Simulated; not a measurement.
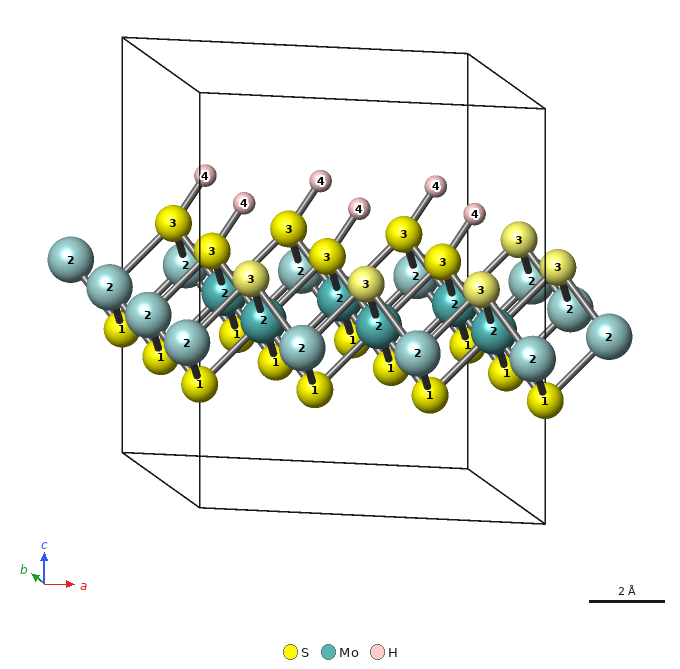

The input geometry (ball-and-stick view of the 3 × 2 repeat of the cell, with the vacuum cut short, seen slightly off an axis; neighbours outside the cell are drawn fainter; atoms are numbered from 1 in the order of the input). An atom can appear more than once, as a periodic image. Near neighbours in the periodic cell (some may lie outside the picture): S has 3 Mo at 2.42 Å; Mo has 6 S at 2.42 Å; S has 1 H at 1.54 Å and 3 Mo at 2.42 Å; H has 1 S at 1.54 Å.

Geometry relaxation of MoHS2 (part 1 of 2)

The run: geometry relaxation of MoHS2 (slab, 4 atoms in the cell). Method and program: DFT PBE+D3(BJ), scalar-relativistic, plane waves, PAW, PAW set soft_1, spin-polarised.

The structure derives from an entry of the Crystallography Open Database. The input holds or restrains some coordinates. Forces given for the steps count only the free coordinates. Figures and captions count atoms from 1; the log counts them from 0 in places.

Output:
```
Engine: dft, aarch64-unknown-linux-gnu
Pseudopotentials: kind: paw
Pseudopotential: S, paw, valence charge 6, recommended cutoff 420 eV (normal), [file]
Pseudopotential: Mo, paw, valence charge 14, recommended cutoff 420 eV (normal), [file]
Pseudopotential: H, paw, valence charge 1, recommended cutoff 420 eV (normal), [file]
Functional definition: PBE
  parameter kappa = 0.804
  parameter beta = 0.06672455060314922
  exchange = pbe_x(kappa = kappa, mu = beta*pi^2/3)
  correlation = pbe_c(beta = beta)
Crystal: 4 atoms, lattice volume = 159.290 Å³
Basis set: ecut = 420 eV, 3075 PW (Γ), exchange–correlation on 48×48×256 points (8 copies of the dense FFT grid, shifted against one another)
Bands: 18, of which v1, the nominal top of the filled ones, is band 14 counted from 1 (13 counted from 0)
Symmetry: 2 space group operations
k-points: 25 of 81 (time reversal used)
Non-local potential: S, projectors of the file, l = 0: 2, l = 1: 2, l = 2: 1
Non-local potential: Mo, projectors of the file, l = 0: 3, l = 1: 2, l = 2: 2, l = 3: 1
Non-local potential: H, projectors of the file, l = 0: 2, l = 1: 1
PAW form: soft (Blöchl's): semilocal exchange-correlation on the pseudo side does not see the compensation charge
PAW one-centre angular grid: S, 110 points (default); XC on 64 Gauss nodes
PAW one-centre angular grid: Mo, 590 points (default); XC on 64 Gauss nodes
PAW one-centre angular grid: H, 110 points (default); XC on 64 Gauss nodes
Initial density: superposition of atomic densities (neutral atoms: chi_scale 0, normalization atom)
Starting moments: Σ|m| = 1 μB on 1 of 4 sites
Initial wavefunctions: pseudopotential atomic-orbital guess
Functional: x = pbe(κ = 0.804, μ = 0.2195149727645171), c = pbe(β = 0.06672455060314922)
SCF iter   1: F=—  HF=-6778.608988 eV  |F-HF|=—  |Δ(HF+E_count)|=         —  Δρ=2.69e-2 (↑2.58e-2 ↓2.69e-2)  dr2=6.29e0  dr2_m=1.59e-1  M=0.269 μB ∫|m|=0.458 μB  β_m=0.30  ethr=3.10e-3  p=0.000 e·Å  D=5.77e-7 V/Å  ΔV_dip=-0.00 eV  dr2_dipole=3.54e-1  V_vac-E_F(+/−)=5.37/5.37 eV  ⟨swp⟩=11.0  Hψ=7258  notcnv=0
efield: sawtooth ramp at fractional position 0.8129 (placed from the atoms, in the widest stretch of the axis that holds none; the zero of the levels goes with the place), width 0.0400; the density the first Hamiltonian is built on has a dipole p = 0.000 e·Å; the dipole correction subtracts the counter field D = 5.77e-7 V/Å, which shifts the + side's vacuum level by -0.00 eV against the − side's; the planar-averaged density in the ramp window peaks in size at 2.4e-6 e/Å³
preconditioner: auto → none  [insulator: Δε(μ)=0.148 eV  Ē_g=9.153 eV  σ=0.100 eV  W_gap=0.70  n_scr=12 (ndim 8)  ℏωp=12.8 eV  f_vac=0.599  D(μ)=0.81/eV (n_scr^D=4)  ε∞_Penn≈3.0]
SCF iter   2: F=—  HF=-6778.777745 eV  |F-HF|=—  |Δ(HF+E_count)|=   1.69e-1  Δρ=2.15e-2 (↑1.73e-2 ↓2.15e-2)  dr2=1.45e1  dr2_m=1.08e-1  M=0.300 μB ∫|m|=0.416 μB  β_m=0.30  ethr=3.10e-3  p=0.237 e·Å  D=2.69e-1 V/Å  ΔV_dip=-5.03 eV  dr2_dipole=3.80e0  V_vac-E_F(+/−)=3.57/8.61 eV  ⟨swp⟩=4.3  Hψ=2779  notcnv=0  defer=14  κ⁻¹=1.0e0(r=1)
preconditioner: auto → LDOS  [metal: Δε(μ)=0.035 eV  Ē_g=8.214 eV  σ=0.100 eV  W_gap=0.19  n_scr=12 (ndim 8)  ℏωp=12.8 eV  f_vac=0.604  D(μ)=2.48/eV (n_scr^D=10)]
spin=Collinear: LDOS preconditioning applied to the charge; magnetization (m = ρ↑ − ρ↓) channel mixes plain (no charge-response kernel on spin).
SCF iter   3: F=—  HF=-6777.847231 eV  |F-HF|=—  |Δ(HF+E_count)|=   9.31e-1  Δρ=1.53e-2 (↑1.20e-2 ↓1.53e-2)  dr2=1.26e0  dr2_m=7.24e-2  M=0.192 μB ∫|m|=0.311 μB  β_m=0.30  ethr=3.10e-3  p=0.072 e·Å  D=8.23e-2 V/Å  ΔV_dip=-1.54 eV  dr2_dipole=4.95e-2  V_vac-E_F(+/−)=4.56/6.11 eV  ⟨swp⟩=4.2  Hψ=2522  notcnv=0  defer=9  κ⁻¹=4.0e-3(r=2)
SCF iter   4: F=—  HF=-6777.720152 eV  |F-HF|=—  |Δ(HF+E_count)|=   1.27e-1  Δρ=9.37e-3 (↑6.00e-3 ↓9.37e-3)  dr2=3.70e-1  dr2_m=4.87e-2  M=0.171 μB ∫|m|=0.265 μB  β_m=0.30  ethr=3.10e-3  p=0.071 e·Å  D=8.09e-2 V/Å  ΔV_dip=-1.51 eV  dr2_dipole=4.81e-2  V_vac-E_F(+/−)=4.21/5.72 eV  ⟨swp⟩=2.8  Hψ=1815  notcnv=0  defer=13  κ⁻¹=1.3e-3(r=3)
SCF iter   5: F=—  HF=-6777.738919 eV  |F-HF|=—  |Δ(HF+E_count)|=   1.88e-2  Δρ=5.91e-3 (↑4.62e-3 ↓5.91e-3)  dr2=7.47e-2  dr2_m=3.27e-2  M=0.144 μB ∫|m|=0.222 μB  β_m=0.30  ethr=1.37e-3  p=0.058 e·Å  D=6.57e-2 V/Å  ΔV_dip=-1.23 eV  dr2_dipole=9.73e-5  V_vac-E_F(+/−)=4.10/5.32 eV  ⟨swp⟩=2.0  Hψ=1063  notcnv=0  defer=13  κ⁻¹=1.6e-4(r=4)
SCF iter   6: F=—  HF=-6777.762894 eV  |F-HF|=—  |Δ(HF+E_count)|=   2.40e-2  Δρ=4.00e-3 (↑3.96e-3 ↓4.00e-3)  dr2=3.37e-3  dr2_m=2.16e-2  M=0.124 μB ∫|m|=0.189 μB  β_m=0.30  ethr=2.77e-4  p=0.063 e·Å  D=7.21e-2 V/Å  ΔV_dip=-1.35 eV  dr2_dipole=3.42e-5  V_vac-E_F(+/−)=3.96/5.31 eV  ⟨swp⟩=2.2  Hψ=1454  notcnv=0  defer=12  κ⁻¹=1.2e-5(r=5)
SCF iter   7: F=—  HF=-6777.782317 eV  |F-HF|=—  |Δ(HF+E_count)|=   1.94e-2  Δρ=3.47e-3 (↑2.96e-3 ↓3.47e-3)  dr2=3.35e-3  dr2_m=1.49e-2  M=0.099 μB ∫|m|=0.157 μB  β_m=0.30  ethr=1.25e-5  p=0.067 e·Å  D=7.59e-2 V/Å  ΔV_dip=-1.42 eV  dr2_dipole=7.61e-4  V_vac-E_F(+/−)=3.95/5.37 eV  ⟨swp⟩=2.4  Hψ=1563  notcnv=0  defer=10  κ⁻¹=4.2e-6(r=6)
SCF iter   8: F=—  HF=-6777.794921 eV  |F-HF|=—  |Δ(HF+E_count)|=   1.26e-2  Δρ=2.91e-3 (↑2.43e-3 ↓2.91e-3)  dr2=2.56e-3  dr2_m=1.03e-2  M=0.079 μB ∫|m|=0.130 μB  β_m=0.49  ethr=1.24e-5  p=0.066 e·Å  D=7.50e-2 V/Å  ΔV_dip=-1.40 eV  dr2_dipole=3.71e-4  V_vac-E_F(+/−)=3.95/5.35 eV  ⟨swp⟩=2.1  Hψ=1326  notcnv=0  defer=10
Mixer restart at iter 8: flushing history
spin-set hold released at iteration 8 (site moments contracting): the magnetisation degrees of freedom join the quasi-Newton model from the next iteration; the mixer history was flushed
SCF iter   9: F=—  HF=-6777.807768 eV  |F-HF|=—  |Δ(HF+E_count)|=   1.28e-2  Δρ=2.24e-3 (↑1.62e-3 ↓2.24e-3)  dr2=3.98e-3  dr2_m=5.32e-3  M=0.053 μB ∫|m|=0.094 μB  β_m=0.65  ethr=9.48e-6  p=0.066 e·Å  D=7.48e-2 V/Å  ΔV_dip=-1.40 eV  dr2_dipole=8.26e-4  V_vac-E_F(+/−)=3.96/5.36 eV  ⟨swp⟩=2.0  Hψ=1377  notcnv=0  defer=10
density mixer auto → msr1: a metal under ldos (density of states about μ 0.93 of a free-electron gas's, 12 screened modes)
SCF iter  10: F=—  HF=-6777.819933 eV  |F-HF|=—  |Δ(HF+E_count)|=   1.22e-2  Δρ=5.82e-4 (↑4.20e-4 ↓5.82e-4)  dr2=7.71e-4  dr2_m=3.35e-4  M=0.015 μB ∫|m|=0.029 μB  β_m=0.82  ethr=9.48e-6  p=0.064 e·Å  D=7.25e-2 V/Å  ΔV_dip=-1.36 eV  dr2_dipole=1.74e-4  V_vac-E_F(+/−)=4.00/5.36 eV  ⟨swp⟩=3.0  Hψ=1647  notcnv=0  defer=9
SCF iter  11: F=—  HF=-6777.820789 eV  |F-HF|=—  |Δ(HF+E_count)|=   8.56e-4  Δρ=1.17e-4 (↑9.81e-5 ↓1.17e-4)  dr2=6.07e-5  dr2_m=1.37e-5  M=0.005 μB ∫|m|=0.007 μB  β_m=0.87  ethr=2.85e-6  p=0.063 e·Å  D=7.13e-2 V/Å  ΔV_dip=-1.34 eV  dr2_dipole=2.01e-5  V_vac-E_F(+/−)=4.03/5.36 eV  ⟨swp⟩=2.0  Hψ=1437  notcnv=0  defer=9
SCF iter  12: F=—  HF=-6777.820817 eV  |F-HF|=—  |Δ(HF+E_count)|=   2.82e-5  Δρ=3.79e-5 (↑3.79e-5 ↓3.53e-5)  dr2=7.78e-6  dr2_m=1.35e-6  M=0.002 μB ∫|m|=0.003 μB  β_m=0.84  ethr=5.79e-8  p=0.062 e·Å  D=7.09e-2 V/Å  ΔV_dip=-1.33 eV  dr2_dipole=1.17e-6  V_vac-E_F(+/−)=4.03/5.36 eV  ⟨swp⟩=9.6  Hψ=5652  notcnv=0
SCF iter  13: F=—  HF=-6777.820819 eV  |F-HF|=—  |Δ(HF+E_count)|=   1.80e-6  Δρ=1.43e-5 (↑1.36e-5 ↓1.43e-5)  dr2=6.52e-7  dr2_m=2.49e-7  M=0.001 μB ∫|m|=0.001 μB  β_m=0.92  ethr=2.88e-8  p=0.062 e·Å  D=7.08e-2 V/Å  ΔV_dip=-1.32 eV  dr2_dipole=2.35e-7  V_vac-E_F(+/−)=4.04/5.36 eV  ⟨swp⟩=6.5  Hψ=3995  notcnv=0
SCF iter  14: F=—  HF=-6777.820820 eV  |F-HF|=—  |Δ(HF+E_count)|=   4.12e-7  Δρ=6.39e-6 (↑6.39e-6 ↓5.18e-6)  dr2=9.50e-8  dr2_m=3.73e-8  M=0.000 μB ∫|m|=0.000 μB  β_m=0.90  ethr=2.42e-9  p=0.062 e·Å  D=7.07e-2 V/Å  ΔV_dip=-1.32 eV  dr2_dipole=6.45e-10  V_vac-E_F(+/−)=4.04/5.36 eV  ⟨swp⟩=5.0  Hψ=3187  notcnv=0
SCF iter  15: F=-6777.820820 eV  HF=-6777.820820 eV  |F-HF|=1.35e-8  |Δ(HF+E_count)|=   5.21e-8  Δρ=2.20e-6 (↑1.90e-6 ↓2.20e-6)  dr2=2.53e-8  dr2_m=3.42e-9  M=0.000 μB ∫|m|=0.000 μB  ethr=3.52e-10  p=0.062 e·Å  D=7.07e-2 V/Å  ΔV_dip=-1.32 eV  dr2_dipole=3.01e-9  V_vac-E_F(+/−)=4.04/5.36 eV  ⟨swp⟩=3.9  Hψ=2469  notcnv=0
WARN: the starting moments were not kept: the SCF closed with an absolute magnetisation of 1.2e-4 μB, where they sum to 1 μB in size (1 site). That is at most 0.1 of that sum. Measured as dr2_m measures the in/out step, that magnetisation stands 2.9e-9 eV from none, at or under the dr2_threshold of 1.6e-5 eV: it is no larger than a step whose dr2_m would equal this threshold. The system may hold no moment; this SCF shows only that its start led to no more than that. To try another start: raise the starting moments (crystal.atoms[].spin, magnetization.per_species, magnetization.initial_magnetization, or on a non-collinear deck that types none of these the spinor_matrix: blocks that start its atoms; where the total moment is fixed, keep their sum and leave initial_magnetization as it is; typed ones take the place of any that the run laid by itself, positive ones on a crystal's lanthanoids without a Hubbard term where scf.initial_density.shell_occupations: [] is typed) or, if the notice of its spin-set hold's release reads "site moments contracting" or "site moments show no strong build", lengthen the hold (scf.mixing.spin_hold: { on: { confirm: 4 } }). Each may lead to a state that holds a moment. A second SCF, from the converged charge density, with the starting moments and any scf.initial_density.shell_occupations laid on it anew, would have followed, and was not run: the deck does not ask for one (magnetization.retry_lost_moments is false, the default). To let it run, set magnetization.retry_lost_moments: true and run the deck again, where that key's refused combinations let it; where memory then withholds it, that run's warning says so.
SCF 1 converged in 15 iterations: F = -6777.820820 eV  dr2 = 2.53e-8
  greatest PAW one-centre occupation: 0.999 electrons in one spin orbital (limit 2), on the Mo atom at site 1 (counted from 0), in its partial waves of l = 0
relax step   1: F+E_penalty+E_count = -6777.82081956 eV  Δ(F+E_penalty+E_count) = +0.000e0 eV  max|allowed force component| = 1.804e0 eV/Å  Δτ_max = 0.0000 Å  (15 SCF iters, dr2 threshold 1.56e-5 eV, accepted)
Initial density: handed on by an earlier stage of this run
Starting moments: Σ|m| = 1 μB on 1 of 4 sites; this step starts from the density that it was given
Initial wavefunctions: those handed on with the density
iter 1 solved again at ethr=7.98e-5 eV; its pass at ethr=3.10e-3 eV (dr2=2.15e-2 eV) is discarded
SCF iter   1: F=—  HF=-6777.947015 eV  |F-HF|=—  |Δ(HF+E_count)|=         —  Δρ=2.22e-3 (↑2.22e-3 ↓2.01e-3)  dr2=2.20e-2  dr2_m=3.67e-4  M=0.001 μB ∫|m|=0.008 μB  β_m=0.30  ethr=7.98e-5  p=0.062 e·Å  D=7.07e-2 V/Å  ΔV_dip=-1.32 eV  dr2_dipole=1.56e-5  V_vac-E_F(+/−)=4.06/5.38 eV  ⟨swp⟩=1.9  Hψ=4623  notcnv=0  defer=10
efield: sawtooth ramp at fractional position 0.8129 (handed on by an earlier solve), width 0.0400; the density the first Hamiltonian is built on has a dipole p = 0.062 e·Å; the dipole correction subtracts the counter field D = 7.07e-2 V/Å, which shifts the + side's vacuum level by -1.32 eV against the − side's; the planar-averaged density in the ramp window peaks in size at 3.1e-6 e/Å³
preconditioner: auto → LDOS  [metal: Δε(μ)=0.044 eV  Ē_g=8.313 eV  σ=0.100 eV  W_gap=0.25  n_scr=12 (ndim 8)  ℏωp=12.8 eV  f_vac=0.610  D(μ)=2.47/eV (n_scr^D=8)]
spin=Collinear: LDOS preconditioning applied to the charge; magnetization (m = ρ↑ − ρ↓) channel mixes plain (no charge-response kernel on spin).
SCF iter   2: F=—  HF=-6777.944841 eV  |F-HF|=—  |Δ(HF+E_count)|=   2.17e-3  Δρ=1.58e-3 (↑1.58e-3 ↓1.43e-3)  dr2=1.19e-2  dr2_m=1.99e-4  M=0.001 μB ∫|m|=0.006 μB  β_m=0.60  ethr=7.98e-5  p=0.065 e·Å  D=7.35e-2 V/Å  ΔV_dip=-1.38 eV  dr2_dipole=5.07e-8  V_vac-E_F(+/−)=4.00/5.38 eV  ⟨swp⟩=1.0  Hψ=890  notcnv=0  defer=10
density mixer auto → msr1: a metal under ldos (density of states about μ 0.93 of a free-electron gas's, 12 screened modes)
SCF iter   3: F=—  HF=-6777.943410 eV  |F-HF|=—  |Δ(HF+E_count)|=   1.43e-3  Δρ=2.88e-4 (↑2.75e-4 ↓2.88e-4)  dr2=1.36e-3  dr2_m=9.34e-6  M=0.000 μB ∫|m|=0.002 μB  β_m=0.80  ethr=4.40e-5  p=0.072 e·Å  D=8.20e-2 V/Å  ΔV_dip=-1.54 eV  dr2_dipole=6.96e-5  V_vac-E_F(+/−)=3.85/5.38 eV  ⟨swp⟩=2.3  Hψ=1352  notcnv=0  defer=10
SCF iter   4: F=—  HF=-6777.943325 eV  |F-HF|=—  |Δ(HF+E_count)|=   8.56e-5  Δρ=1.30e-4 (↑1.26e-4 ↓1.30e-4)  dr2=2.21e-4  dr2_m=2.55e-7  M=0.000 μB ∫|m|=0.001 μB  β_m=0.81  ethr=5.05e-6  p=0.075 e·Å  D=8.47e-2 V/Å  ΔV_dip=-1.59 eV  dr2_dipole=2.50e-5  V_vac-E_F(+/−)=3.80/5.38 eV  ⟨swp⟩=2.0  Hψ=1271  notcnv=0  defer=10
iter 5 did not close the SCF: its close was put off for a magnetic moment that had not settled (scf_convergence_deferred on its scf_iter line)
SCF iter   5: F=-6777.943263 eV  HF=-6777.943290 eV  |F-HF|=2.69e-5  |Δ(HF+E_count)|=   3.45e-5  Δρ=4.75e-5 (↑4.75e-5 ↓4.38e-5)  dr2=3.12e-5  dr2_m=1.32e-7  M=-0.000 μB ∫|m|=0.000 μB  β_m=0.74  ethr=3.70e-7  p=0.075 e·Å  D=8.49e-2 V/Å  ΔV_dip=-1.59 eV  dr2_dipole=1.86e-6  V_vac-E_F(+/−)=3.79/5.38 eV  ⟨swp⟩=9.0  Hψ=5225  notcnv=0
SCF iter   6: F=-6777.943282 eV  HF=-6777.943285 eV  |F-HF|=3.34e-6  |Δ(HF+E_count)|=   4.80e-6  Δρ=1.13e-5 (↑1.13e-5 ↓1.12e-5)  dr2=3.02e-6  dr2_m=2.46e-8  M=-0.000 μB ∫|m|=0.000 μB  ethr=1.16e-7  p=0.075 e·Å  D=8.51e-2 V/Å  ΔV_dip=-1.59 eV  dr2_dipole=1.14e-6  V_vac-E_F(+/−)=3.79/5.38 eV  ⟨swp⟩=4.5  Hψ=3874  notcnv=0
the starting moments were not kept: the SCF closed with an absolute magnetisation of 8.6e-5 μB, where they sum to 1 μB in size (1 site). That is at most 0.1 of that sum. Measured as dr2_m measures the in/out step, that magnetisation stands 1.3e-9 eV from none, at or under the dr2_threshold of 1.0e-4 eV: it is no larger than a step whose dr2_m would equal this threshold.
SCF 2 converged in 6 iterations: F = -6777.943282 eV  dr2 = 3.02e-6
[... from here on the iterations of each SCF are left out, up to the last one ...]
relax step   2: F+E_penalty+E_count = -6777.94328192 eV  Δ(F+E_penalty+E_count) = -1.225e-1 eV  max|allowed force component| = 9.057e-1 eV/Å  Δτ_max = 0.0813 Å  (6 SCF iters, dr2 threshold 1.00e-4 eV, accepted)
efield: sawtooth ramp at fractional position 0.8129 (handed on by an earlier solve), width 0.0400; the density the first Hamiltonian is built on has a dipole p = 0.075 e·Å; the dipole correction subtracts the counter field D = 8.51e-2 V/Å, which shifts the + side's vacuum level by -1.59 eV against the − side's; the planar-averaged density in the ramp window peaks in size at 2.1e-6 e/Å³
preconditioner: auto → LDOS  [metal: Δε(μ)=0.010 eV  Ē_g=8.500 eV  σ=0.100 eV  W_gap=0.05  n_scr=12 (ndim 8)  ℏωp=12.8 eV  f_vac=0.617  D(μ)=2.28/eV (n_scr^D=8)]
spin=Collinear: LDOS preconditioning applied to the charge; magnetization (m = ρ↑ − ρ↓) channel mixes plain (no charge-response kernel on spin).
density mixer auto → msr1: a metal under ldos (density of states about μ 0.94 of a free-electron gas's, 12 screened modes)
the starting moments were not kept: the SCF closed with an absolute magnetisation of 2.5e-4 μB, where they sum to 1 μB in size (1 site). That is at most 0.1 of that sum. Measured as dr2_m measures the in/out step, that magnetisation stands 1.0e-8 eV from none, at or under the dr2_threshold of 5.1e-5 eV: it is no larger than a step whose dr2_m would equal this threshold.
SCF 3 converged in 9 iterations: F = -6777.948475 eV  dr2 = 8.36e-9
relax step   3: F+E_penalty+E_count = -6777.94847485 eV  Δ(F+E_penalty+E_count) = -5.193e-3 eV  max|allowed force component| = 1.048e0 eV/Å  Δτ_max = 0.1219 Å  (9 SCF iters, dr2 threshold 5.13e-5 eV, accepted)
efield: sawtooth ramp at fractional position 0.8129 (handed on by an earlier solve), width 0.0400; the density the first Hamiltonian is built on has a dipole p = 0.091 e·Å; the dipole correction subtracts the counter field D = 1.03e-1 V/Å, which shifts the + side's vacuum level by -1.93 eV against the − side's; the planar-averaged density in the ramp window peaks in size at 3.6e-6 e/Å³
preconditioner: auto → LDOS  [metal: Δε(μ)=0.033 eV  Ē_g=8.334 eV  σ=0.100 eV  W_gap=0.18  n_scr=12 (ndim 8)  ℏωp=12.8 eV  f_vac=0.614  D(μ)=2.51/eV (n_scr^D=10)]
spin=Collinear: LDOS preconditioning applied to the charge; magnetization (m = ρ↑ − ρ↓) channel mixes plain (no charge-response kernel on spin).
density mixer auto → msr1: a metal under ldos (density of states about μ 0.93 of a free-electron gas's, 12 screened modes)
the starting moments were not kept: the SCF closed with an absolute magnetisation of 1.1e-4 μB, where they sum to 1 μB in size (1 site). That is at most 0.1 of that sum. Measured as dr2_m measures the in/out step, that magnetisation stands 2.9e-9 eV from none, at or under the dr2_threshold of 1.0e-4 eV: it is no larger than a step whose dr2_m would equal this threshold.
SCF 4 converged in 7 iterations: F = -6777.987776 eV  dr2 = 2.38e-8
```

Run time: the PBE+D3(BJ) relaxation behind this (4 atoms in its input) needed 3.2 min of wall time on one thread of Arm Neoverse N1, with a peak memory of 0.44 GiB. Command: `dft run input.yaml --threads 1 --pin off --max-ram 3072MiB --backend cpu --events-out ev --progress --plain --runs-dir out`. The host was shared, so the time is rough. The program was a development build.
